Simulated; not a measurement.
# Spin waves in SrCoO₃

SrCoO₃, cubic, space group Pm3̄m (No. 221); a = 3.829 Å. Magnons computed with PBEsol with a Hubbard term (U − J = 3.5 eV on Co, a chosen value on which the result depends), from exchange couplings between the atomic moments.

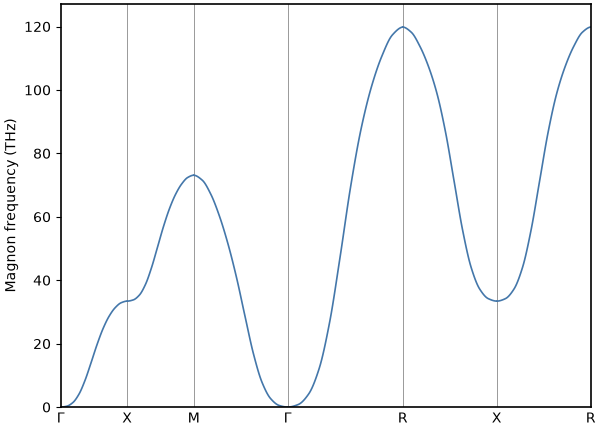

The order computed is ferromagnetic, with moments of 2.22 μB on Co. It is the lowest of the few orders that were tried for this material, which needn't be the order found in nature. The one branch reaches up to 119.86 THz, at R. From Γ towards X the energy starts as the square of the wavevector, as it should in a ferromagnet. The calculation is adiabatic: no gap from magnetic anisotropy, and no damping, which in a metal can wash out the upper branches.

Run time: 5.6 min on 4 threads of Arm Neoverse V1, shared host (SCF, exchange couplings and bands, from a saved state, PBEsol+U, spin-polarised, SrCoO3, 5 atoms, k-mesh 8×8×8, cutoff 420 eV). The earlier runs whose files it reads are not counted.
